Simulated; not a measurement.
# Magnetic state of GdSi2Rh2 from several starts, part 2 of 2

Wanted: the moments of GdSi2Rh2 and the energy of each order that was tried.

Plane-wave spin-polarised DFT; first run at LDA with U = 6 eV on Gd f; each input names its own settings.

So far, largest site moment (μB): step 2 (start 1: ferro +) 7.09; step 3 (run 2 (antiferro q=(0,0,1/2) +−)) 7.10.

## 4. Order 3, typed as antiferro q=(1/2,1/2,1/2) +−

Level of this step: LDA with U = 6 eV on Gd f; plane-wave spin-polarised DFT, collinear, default PAW files, self-consistent single point.

The density is converged from the given moments; the state reached depends on that start.

This order needs a doubled cell of 10 atoms.

This run holds the same structure in another cell (a 5.769 → 11.538 Å, b 5.769 → 10.013 Å, c 11.538 → 4.054 Å, α 138.9 → 90.0°, β 138.9 → 69.4°, γ 59.6 → 29.8°).

File input.yaml:

```yaml
crystal:
  lattice:
    - [-4.05424238, 4.05424238, 10.01273696]
    - [0.0, 0.0, 10.01273696]
    - [0.0, 4.05424238, 0.0]
  atoms:
    - { symbol: Gd, position: [0.0, 0.0, 0.0], spin: 7.0 }
    - { symbol: Gd, position: [0.5, 0.0, 0.0], spin: -7.0 }
    - { symbol: Si, position: [0.0, 0.62313372, 0.0] }
    - { symbol: Si, position: [0.5, 0.62313372, 0.0] }
    - { symbol: Si, position: [0.0, 0.37686628, 0.0] }
    - { symbol: Si, position: [0.5, 0.37686628, 0.0] }
    - { symbol: Rh, position: [0.0, 0.25, 0.5] }
    - { symbol: Rh, position: [0.5, 0.25, 0.5] }
    - { symbol: Rh, position: [0.5, 0.75, 0.5] }
    - { symbol: Rh, position: [0.0, 0.75, 0.5] }
magnetization:
  spin_polarized: true
kpoints:
  mp_grid: { grid: [7, 14, 14] }
hamiltonian:
  xc: lda
  hubbard: { sites: [{ species: Gd, l: f, u_eff: 6.0 }] }
scf:
  occupations: { method: fermi_dirac, width: 0.05 }
checkpoint:
  write: ground.run
  compress: false
  write_wavefunctions: false
  write_every: 100000
```

On the command line:

```sh
> dft run input.yaml --threads 4 --pin off --max-ram 8192MiB --backend cpu --events-out ev --progress --plain --runs-dir out
```

Numbers of over 12 decimals in the logs are rounded to 6 here.

The program printed:

```text
[...]
Crystal: 10 atoms, lattice volume = 164.578 Å³
Basis set: ecut = 420 eV, 3249 PW (Γ), FFT grids on a1−a2−a3, a2, a3
Bands: 81, of which v1, the nominal top of the filled ones, is band 60 counted from 1 (59 counted from 0)
Symmetry: 16 space group operations
[...]
k-points: 144 of 1372
[...]
Starting moments: Σ|m| = 14 μB on 2 of 10 sites
[...]
Free energy (F): -45814.099406 eV
[...]
Internal energy: -45814.065317 eV  (E = F + TS)
E sigma→0 (E₀):  -45814.082361 eV
Entropy (-TS):   -0.034089 eV (-3.409 meV/atom)
Fermi energy:    15.852853 eV
[...]
Occupation matrices written to <dir>
[key lines of the parts left out:]
SCF converged after 11 iterations
Magnetization: 0.0000 μB (60.0000 up, 60.0000 down)
```

Run time: 2.1 min. Hardware: 4 threads of Arm Neoverse N1, shared host; peak memory 3 GiB; 8.3 min of CPU time.

Site moment by atom:

```
atom  site moment (μB)
 Gd1              7.11
 Gd2             -7.11
 Si3              0.00
 Si4              0.00
 Si5              0.00
 Si6              0.00
 Rh7              0.00
 Rh8              0.00
 Rh9              0.00
Rh10              0.00
```

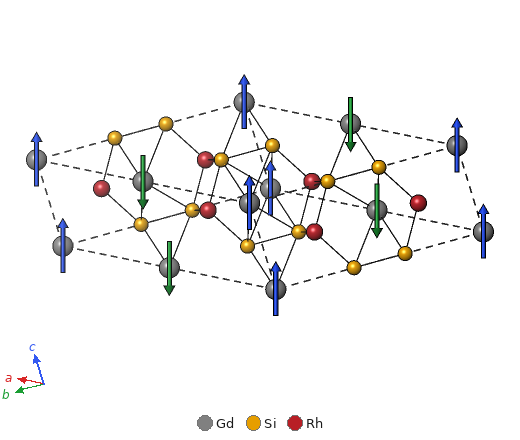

Site moment as arrows, the longest 7.11 μB. Up and down stand for the sign. Arrows give size and sign along the axis of quantisation, drawn up and down the page. The two directions have two colours. Bonds to atoms that aren't drawn are left out. Some periodic images of atoms are drawn too.

The run ends antiferromagnetic, with moments up to 7.11 μB, 1.95 meV an atom below the first run in free energy.

## 5. Run 4 (antiferro q=(0,1/2,0) +−)

The cell is doubled to 10 atoms to hold this order.

This run holds the same structure in another cell (a 11.538 → 5.769 Å, b 10.013 → 11.538 Å, c 4.054 → 5.769 Å, α 90.0 → 138.9°, β 69.4 → 138.9°, γ 29.8 → 59.6°).

input.yaml, the sections that differ from step 4:

```yaml
crystal:
  lattice:
    - [-2.02712119, 2.02712119, 5.00636848]
    - [4.05424238, -4.05424238, 10.01273696]
    - [2.02712119, 2.02712119, -5.00636848]
  atoms:
    - { symbol: Gd, position: [0.0, 0.0, 0.0], spin: 7.0 }
    - { symbol: Gd, position: [0.0, 0.5, 0.0], spin: -7.0 }
    - { symbol: Si, position: [0.62313372, 0.31156686, 0.0] }
    - { symbol: Si, position: [0.62313372, 0.81156686, 0.0] }
    - { symbol: Si, position: [0.37686628, 0.18843314, 0.0] }
    - { symbol: Si, position: [0.37686628, 0.68843314, 0.0] }
    - { symbol: Rh, position: [0.75, 0.125, 0.5] }
    - { symbol: Rh, position: [0.75, 0.625, 0.5] }
    - { symbol: Rh, position: [0.25, 0.375, 0.5] }
    - { symbol: Rh, position: [0.25, 0.875, 0.5] }
kpoints:
  mp_grid: { grid: [14, 7, 14] }
# magnetization, hamiltonian, scf, checkpoint: as in step 4
```

The program printed:

```text
[...]
Crystal: 10 atoms, lattice volume = 164.578 Å³
Basis set: ecut = 420 eV, 3227 PW (Γ), FFT grids on a1+a3, a2+2a3, a3
Bands: 81, of which v1, the nominal top of the filled ones, is band 60 counted from 1 (59 counted from 0)
Symmetry: 4 space group operations
[...]
k-points: 372 of 1372
[...]
Starting moments: Σ|m| = 14 μB on 2 of 10 sites
[...]
Free energy (F): -45814.076078 eV
[...]
Internal energy: -45814.035275 eV  (E = F + TS)
E sigma→0 (E₀):  -45814.055677 eV
Entropy (-TS):   -0.040804 eV (-4.080 meV/atom)
Fermi energy:    15.846135 eV
[...]
Occupation matrices written to <dir>
[key lines of the parts left out:]
SCF converged after 11 iterations
Magnetization: 0.0000 μB (60.0000 up, 60.0000 down)
```

It took 5.5 min on 4 threads; peak memory 6 GiB; 22 min of CPU time.

The run ends antiferromagnetic, with moments up to 7.08 μB, 0.388 meV an atom above the first run in free energy.

## 6. Energies of the orders

Lowest of the starts tried; no proof of the ground state. Ranking, by row:

```
                 typed order        final state  order kept  energy over the lowest (meV an atom)  energy (meV a magnetic atom)  largest moment (μB)  net moment (μB a cell)  atoms
antiferro q=(1/2,1/2,1/2) +-  antiferromagnetic         yes                                     0                             0                 7.11                       0     10
    antiferro q=(0,0,1/2) +-  antiferromagnetic         yes                                 0.908                         4.539                  7.1                       0     10
                     ferro +      ferromagnetic         yes                                 1.945                         9.726                7.087                   7.229      5
    antiferro q=(0,1/2,0) +-  antiferromagnetic         yes                                 2.333                         11.66                7.078                       0     10
```

## 7. Outcome

* lowest state found: antiferromagnetic (typed antiferro q=(1/2,1/2,1/2) +−)
* largest site moment in that state: 7.11 μB
* net moment a cell in that state: 0 μB
* next state: antiferromagnetic, 4.54 meV a magnetic atom higher

**Reading.** Of the runs that finished, the antiferromagnetic state from the start «antiferro q=(1/2,1/2,1/2) +−» lies lowest, with moments up to 7.11 μB, 4.5 meV a magnetic atom below the next, another antiferromagnetic state. The moments on Gd change by no more than 1 % between the orders, so they keep their size.

**Limits.** Only free energies at a smearing of 0.05 eV are compared; with states at the Fermi level the differences shift at zero width. Only 4 distinct end states were reached, which is no proof of the ground state: further patterns and wavevectors are not in the ranking. The cell is a computed entry of a database, at its computed volume; whether it is the phase that this substance takes at low temperature was not checked, so the results belong to this structure alone. The 4f shell is half filled, so it carries no orbital moment to first order.

[Logs and program files are shortened in this print: banners, set-up blocks, solver, clock and traceback lines can be left out without a mark of their own.]

[Logs are printed without paths, hosts, clocks, repeated set-up lines and the standing remarks that a program may print on its own settings, such as how far it seeks lower states.]

[Hosts, paths, dates, database ids (printed as entryN), source tags and the programs' standing remarks are cut or masked in the printed files.]

[Where a cell is said to come from a database of computed structures, the database is the Materials Project.]
